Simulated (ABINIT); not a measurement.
## CSO: phonon calculation (part 1 of 3)

CSO (R3m, 3 atoms in the cell), computed with Kohn-Sham DFT of a periodic cell, LDA, PseudoDojo NC SR LDA v0.4.1 standard, no spin polarisation (ABINIT 10.8.3).

The structure derives from a Materials Project entry.

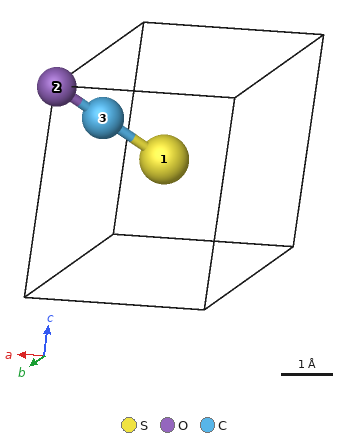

**Figure 1.** The structure as given in the input (ball-and-stick view of the cell of the calculation, seen at an oblique angle; atoms are numbered from 1 in the order of the input). An atom can appear more than once, as a periodic image. Near neighbours in the periodic cell (some may lie outside the picture): S has 1 C at 1.56 Å; O has 1 C at 1.18 Å; C has 1 O at 1.18 Å and 1 S at 1.56 Å.

### The input
```
# Datasets
ndtset 3

# Pseudopotentials
pp_dirpath "./"
pseudos "S.upf, O.upf, C.upf"

# Structure
acell 4.3083387848 4.3083387848 4.3083387848 Angstrom
rprim
     0.7645612822     0.4414196621     0.4696751299
    -0.7645612822     0.4414196621     0.4696751299
     0.0000000000    -0.8828393242     0.4696751299
ntypat 3
znucl 16 8 6
natom 3
typat 1 2 3
xred
   0.5410040000   0.5410040000   0.5410040000
   0.9914930000   0.9914930000   0.9914930000
   0.7977030000   0.7977030000   0.7977030000

# Plane-wave basis
ecut 35.0

# k points
ngkpt 6 6 6
nshiftk 1
shiftk 0.0 0.0 0.0

# Exchange and correlation
ixc 7

# Bands and occupations
nband 8
occopt 1

# SCF cycle
nstep 80
diemac 6.0

# Output
prteig 0
prtebands 0
prtwf 0
prtden 0
prtpot 0

# Dataset 1: ground state
kptopt1 1
tolvrs1 1.0e-15
prtwf1 1

# Dataset 2: derivatives of the wave functions by k
iscf2 -3
rfelfd2 2
rfdir2 1 1 1
getwfk2 1
kptopt2 2
nqpt2 1
qpt2 0.0 0.0 0.0
tolwfr2 1.0e-18
prtwf2 1

# Dataset 3: response at q = 0 to electric field, atomic displacements
rfelfd3 3
rfphon3 1
rfatpol3 1 3
rfdir3 1 1 1
getwfk3 1
getddk3 2
kptopt3 2
nqpt3 1
qpt3 0.0 0.0 0.0
tolvrs3 1.0e-8
```

### File mrgddb.in
```
merged_DDB
CSO
2
runo_DS1_DDB
runo_DS3_DDB
```

### File anaddb.abi
```
ddb_filepath "merged_DDB"
output_file "anaddb.abo"
outdata_prefix "ana"
asr 2
chneut 1
dipdip 1
dieflag 1
enunit 0
nfreq 1
frmin 0.0
frmax 0.0
eivec 1
nph1l 1
qph1l 0.0 0.0 0.0 1.0
nph2l 3
qph2l
  1.0 0.0 0.0 0.0
  0.0 1.0 0.0 0.0
  0.0 0.0 1.0 0.0
```

Machine: 4 threads of Arm Neoverse V1, 24 GiB of memory available, shared host.

Launched with:
```bash
mpirun --bind-to none -np 4 abinit run.abi > log 2>&1
mrgddb < mrgddb.in > mrgddb.log 2>&1
anaddb anaddb.abi > anaddb.log 2>&1
```

### Output
```
.Version 10.8.3 of ABINIT
 DATASET    1 : space group R3 m (#160); Bravais hR (rhombohedral)
================================================================================
 Values of the parameters that define the memory need for DATASET  1.
     intxc =       0    ionmov =       0      iscf =       7    lmnmax =       6
     lnmax =       6     mgfft =      45  mpssoang =       3    mqgrid =    3001
     natom =       3  nloc_mem =       1    nspden =       1   nspinor =       1
    nsppol =       1      nsym =       6    n1xccc =    2501    ntypat =       3
    occopt =       1   xclevel =       1
       mpw =        5110          nfft =       91125          nkpt =          32
================================================================================
================================================================================

 DATASET    2 : space group R3 m (#160); Bravais hR (rhombohedral)
================================================================================
 Values of the parameters that define the memory need for DATASET  2 (RF).
     intxc =       0      iscf =      -3    lmnmax =       6     lnmax =       6
     mgfft =      45  mpssoang =       3    mqgrid =    3001     natom =       3
  nloc_mem =       1    nspden =       1   nspinor =       1    nsppol =       1
      nsym =       6    n1xccc =    2501    ntypat =       3    occopt =       1
   xclevel =       1
      nfft =       91125          nkpt =         112
================================================================================
================================================================================

 DATASET    3 : space group R3 m (#160); Bravais hR (rhombohedral)
================================================================================
 Values of the parameters that define the memory need for DATASET  3 (RF).
     intxc =       0      iscf =       7    lmnmax =       6     lnmax =       6
     mgfft =      45  mpssoang =       3    mqgrid =    3001     natom =       3
  nloc_mem =       1    nspden =       1   nspinor =       1    nsppol =       1
      nsym =       6    n1xccc =    2501    ntypat =       3    occopt =       1
   xclevel =       1
      nfft =       91125          nkpt =         112
================================================================================
================================================================================

--------------------------------------------------------------------------------
------------- Echo of variables that govern the present computation ------------
--------------------------------------------------------------------------------
 -outvars: echo values of preprocessed input variables --------
            acell      8.1415803609E+00  8.1415803609E+00  8.1415803609E+00 Bohr
              amu      3.20660000E+01  1.59994000E+01  1.20110000E+01
           diemac      6.00000000E+00
             ecut      3.50000000E+01 Hartree
           getddk1          0
           getddk2          0
           getddk3          2
           getwfk1          0
           getwfk2          1
           getwfk3          1
             iscf1          7
             iscf2         -3
             iscf3          7
                       outvar_i_n : Printing only first  50 k-points.
              ixc           7
           jdtset        1    2    3
                       outvar_i_n : Printing only first  50 k-points.
           kptopt1          1
           kptopt2          2
           kptopt3          2
         kptrlatt        6    0    0      0    6    0      0    0    6
          kptrlen      4.88494822E+01
            natom           3
            nband1          8
            nband2          8
            nband3          8
           ndtset           3
            ngfft          45      45      45
             nkpt1         32
             nkpt2        112
             nkpt3        112
             nqpt1          0
             nqpt2          1
             nqpt3          1
            nstep          80
             nsym           6
           ntypat           3
        optdriver1          0
        optdriver2          1
        optdriver3          1
           prtden           0
        prtebands           0
           prteig           0
            prtwf1          1
            prtwf2          1
            prtwf3          0
           rfelfd1          0
           rfelfd2          2
           rfelfd3          3
           rfphon1          0
           rfphon2          0
           rfphon3          1
            rprim      7.6456128220E-01  4.4141966210E-01  4.6967512990E-01
                      -7.6456128220E-01  4.4141966210E-01  4.6967512990E-01
                       0.0000000000E+00 -8.8283932420E-01  4.6967512990E-01
          spgroup         160
           tolvrs1     1.00000000E-15
           tolvrs2     0.00000000E+00
           tolvrs3     1.00000000E-08
           tolwfr1     0.00000000E+00
           tolwfr2     1.00000000E-18
           tolwfr3     0.00000000E+00
            typat      1  2  3
                       outvars : Printing only first  50 k-points.
           xangst      6.7001124471E-17  8.7698271471E-17  3.2841965580E+00
                      -8.4966661983E-17 -1.1528728594E-16  6.0189164921E+00
                      -5.4100368228E-16 -2.1388080512E-16  4.8425029148E+00
            xcart      1.2661377538E-16  1.6572571480E-16  6.2062320382E+00
                      -1.6056372098E-16 -2.1786139622E-16  1.1374103745E+01
                      -1.0223487926E-15 -4.0417614527E-16  9.1510042728E+00
             xred      5.4100400000E-01  5.4100400000E-01  5.4100400000E-01
                       9.9149300000E-01  9.9149300000E-01  9.9149300000E-01
                       7.9770300000E-01  7.9770300000E-01  7.9770300000E-01
            znucl       16.00000    8.00000    6.00000

================================================================================

 chkinp: Checking input parameters for consistency, jdtset=   1.

 chkinp: Checking input parameters for consistency, jdtset=   2.

 chkinp: Checking input parameters for consistency, jdtset=   3.

================================================================================
== DATASET  1 ==================================================================

--- !DatasetInfo
iteration_state: {dtset: 1, }
dimensions: {natom: 3, nkpt: 32, mband: 8, nsppol: 1, nspinor: 1, nspden: 1, mpw: 5110, }
cutoff_energies: {ecut:  35.0, pawecutdg:  -1.0, }
electrons: {nelect:   1.60000000E+01, charge:   0.00000000E+00, occopt:   1.00000000E+00, tsmear:   1.00000000E-02, }
meta: {optdriver: 0, ionmov: 0, optcell: 0, iscf: 7, paral_kgb: 0, }
...

 Exchange-correlation functional for the present dataset will be:
  LDA: Perdew-Wang 92 LSD fit to Ceperley-Alder data - ixc=7
  J.P.Perdew and Y.Wang, PRB 45, 13244 (1992)

 Real(R)+Recip(G) space primitive vectors, cartesian coordinates (Bohr,Bohr^-1):
 R(1)=  6.2247371  3.5938537  3.8238978  G(1)=  0.0803247  0.0463755  0.0871711
 R(2)= -6.2247371  3.5938537  3.8238978  G(2)= -0.0803247  0.0463755  0.0871711
 R(3)=  0.0000000 -7.1877073  3.8238978  G(3)=  0.0000000 -0.0927509  0.0871711
 Unit cell volume ucvol=  5.1326179E+02 bohr^3
 Angles (23,13,12)=  9.97359550E+01  9.97359550E+01  9.97359550E+01 degrees

 getcut: wavevector=  0.0000  0.0000  0.0000  ngfft=  45  45  45
         ecut(hartree)=     35.000   => boxcut(ratio)=   2.02972

--- Pseudopotential description ------------------------------------------------
- pspini: atom type   1  psp file is ./S.upf
  16.00000   6.00000  180309                  znucl, zion, pspdat
12 -1012 2 -1 1132                            pspcod,pspxc,lmax,lloc,mmax
     nproj     2     2     2

- pspini: atom type   2  psp file is ./O.upf
   8.00000   6.00000  201201                  znucl, zion, pspdat
12 -1012 2 -1 926                             pspcod,pspxc,lmax,lloc,mmax
     nproj     2     2     1

- pspini: atom type   3  psp file is ./C.upf
   6.00000   4.00000  180309                  znucl, zion, pspdat
12 -1012 1 -1 1234                            pspcod,pspxc,lmax,lloc,mmax
     nproj     2     2     0

   3.08369380E+02                                ecore*ucvol(ha*bohr**3)
--------------------------------------------------------------------------------

================================================================================

--- !BeginCycle
iteration_state: {dtset: 1, }
solver: {iscf: 7, nstep: 80, nline: 4, wfoptalg: 0, }
tolerances: {tolvrs: 1.00E-15, }
...

     iter   Etot(hartree)      deltaE(h)  residm     vres2
 ETOT  1  -33.427325344467    -3.343E+01 1.355E-01 1.295E+02
 ETOT  2  -33.528583689403    -1.013E-01 1.259E-03 1.287E+02
 ETOT  3  -33.546391443094    -1.781E-02 5.291E-04 7.594E+00
 ETOT  4  -33.547167884686    -7.764E-04 1.371E-04 1.192E+01
 ETOT  5  -33.549452898432    -2.285E-03 7.394E-05 1.492E+00
 ETOT  6  -33.549710392961    -2.575E-04 6.273E-06 4.477E-02
 ETOT  7  -33.549722243874    -1.185E-05 5.012E-07 5.872E-03
 ETOT  8  -33.549723280032    -1.036E-06 4.379E-08 1.333E-04
 ETOT  9  -33.549723305448    -2.542E-08 3.891E-10 3.960E-05
 ETOT 10  -33.549723311334    -5.886E-09 9.665E-11 2.954E-06
 ETOT 11  -33.549723311783    -4.490E-10 2.103E-11 3.359E-07
 ETOT 12  -33.549723311838    -5.438E-11 1.881E-12 3.826E-09
 ETOT 13  -33.549723311839    -1.116E-12 1.171E-14 5.162E-11
 ETOT 14  -33.549723311838     3.979E-13 9.572E-16 7.157E-12
 ETOT 15  -33.549723311839    -6.608E-13 5.684E-17 1.893E-12
 ETOT 16  -33.549723311838     1.073E-12 5.148E-18 2.164E-14
 ETOT 17  -33.549723311839    -9.166E-13 1.046E-19 8.561E-15
 ETOT 18  -33.549723311839     3.624E-13 2.502E-20 1.114E-16

 At SCF step   18       vres2   =  1.11E-16 < tolvrs=  1.00E-15 =>converged.

 Cartesian components of stress tensor (hartree/bohr^3)
  sigma(1 1)=  4.83539254E-05  sigma(3 2)=  0.00000000E+00
  sigma(2 2)=  4.83539253E-05  sigma(3 1)=  0.00000000E+00
  sigma(3 3)=  1.88354738E-04  sigma(2 1)=  0.00000000E+00

--- !ResultsGS
iteration_state: {dtset: 1, }
comment   : Summary of ground state results
lattice_vectors:
- [  6.2247371,   3.5938537,   3.8238978, ]
- [ -6.2247371,   3.5938537,   3.8238978, ]
- [  0.0000000,  -7.1877073,   3.8238978, ]
lattice_lengths: [   8.14158,    8.14158,    8.14158, ]
lattice_angles: [ 99.736,  99.736,  99.736, ] # degrees, (23, 13, 12)
lattice_volume:   5.1326179E+02
convergence: {deltae:  3.624E-13, res2:  1.114E-16, residm:  2.502E-20, diffor: null, }
etotal    :  -3.35497233E+01
entropy   :   0.00000000E+00
fermie    :  -1.09597907E-01
cartesian_stress_tensor: # hartree/bohr^3
- [  4.83539254E-05,   0.00000000E+00,   0.00000000E+00, ]
- [  0.00000000E+00,   4.83539253E-05,   0.00000000E+00, ]
- [  0.00000000E+00,   0.00000000E+00,   1.88354738E-04, ]
pressure_GPa:  -2.7956E+00
xred      :
- [  5.4100E-01,   5.4100E-01,   5.4100E-01,  S]
- [  9.9149E-01,   9.9149E-01,   9.9149E-01,  O]
- [  7.9770E-01,   7.9770E-01,   7.9770E-01,  C]
cartesian_forces: # hartree/bohr
- [ -4.96504837E-19,  -5.50376708E-19,   3.03525528E-03, ]
- [  1.26386264E-18,   3.39270767E-19,  -2.62325362E-02, ]
- [ -7.67357804E-19,   2.11105941E-19,   2.31972810E-02, ]
force_length_stats: {min:   3.03525528E-03, max:   2.62325362E-02, mean:   1.74883575E-02, }
...

 Integrated electronic density in atomic spheres:
 ------------------------------------------------
 Atom  Sphere_radius  Integrated_density
    1        2.00000          4.03880192
    2        2.00000          6.49675485
    3        2.00000          5.06511113
================================================================================

 ----iterations are completed or convergence reached----

 Mean square residual over all n,k,spin=   13.376E-21; max=  25.016E-21
 reduced coordinates (array xred) for    3 atoms
       0.541004000000      0.541004000000      0.541004000000
       0.991493000000      0.991493000000      0.991493000000
       0.797703000000      0.797703000000      0.797703000000
 rms dE/dt=  7.7600E-02; max dE/dt=  1.0031E-01; dE/dt below (all hartree)
    1      -0.011605628203     -0.011605628203     -0.011605628203
    2       0.100311415793      0.100311415793      0.100311415793
    3      -0.088703154129     -0.088703154129     -0.088703154129

 cartesian coordinates (angstrom) at end:
    1      0.00000000000000     0.00000000000000     3.28419655798487
    2     -0.00000000000000    -0.00000000000000     6.01891649205199
    3     -0.00000000000000    -0.00000000000000     4.84250291475517

 cartesian forces (hartree/bohr) at end:
    1     -0.00000000000000    -0.00000000000000     0.00303525527845
    2      0.00000000000000     0.00000000000000    -0.02623253623976
    3     -0.00000000000000     0.00000000000000     0.02319728096131
 frms,max,avg= 1.1716430E-02 2.6232536E-02   0.000E+00  0.000E+00 -2.296E-07 h/b
```
